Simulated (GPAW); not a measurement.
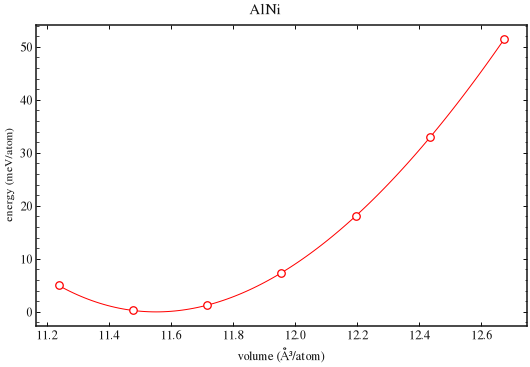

Plotted: energy against volume for AlNi, space group Pm-3m (No. 221).

Structure:
```
Ni Al
1.0
     2.88100    0.00000    0.00000
     0.00000    2.88100    0.00000
     0.00000    0.00000    2.88100
Ni Al
1 1
Direct
  0.50000 0.50000 0.50000
  0.00000 0.00000 0.00000
```

Method: PAW DFT in plane waves, on a grid or in atomic orbitals, collinear spins; energies at scaled volumes of the given cell, shape and fractions fixed, counted from the fit's minimum, third-order Birch-Murnaghan fit (GPAW 26.7.0). Level: r2SCAN, collinear spin. Hubbard U: Ni d 6 eV.

- k mesh: 7×7×7
- occupations: Fermi–Dirac
- smearing width: 0.05 eV
- potentials: GPAW PAW data sets (gpaw data 1.2.1)
- wave cutoff: 600 eV
- program settings: basis pw

From this curve and the settings, what does the calculation give for the pressure at the same points?

The pressure falls from 5.23 GPa at volume 11.24 Å³/atom to −13.59 GPa at 12.67 Å³/atom, and changes sign near 11.56 Å³/atom.

```json
{"volume (Å³/atom)": "11.24", "pressure (GPa)": "5.23"}
{"volume (Å³/atom)": "11.48", "pressure (GPa)": "1.17"}
{"volume (Å³/atom)": "11.72", "pressure (GPa)": "-2.46"}
{"volume (Å³/atom)": "11.96", "pressure (GPa)": "-5.71"}
{"volume (Å³/atom)": "12.20", "pressure (GPa)": "-8.63"}
{"volume (Å³/atom)": "12.43", "pressure (GPa)": "-11.25"}
{"volume (Å³/atom)": "12.67", "pressure (GPa)": "-13.59"}
```

Caveats: the fit and the printed pressures don't fully agree, or the minimum lies near the end of the range.

Cost: the r2SCAN+U equation of state behind this (2 atoms in its input) took 7.5 min (wall time) on one thread of Arm Neoverse V1. The host was shared with other jobs, which can slow a run.
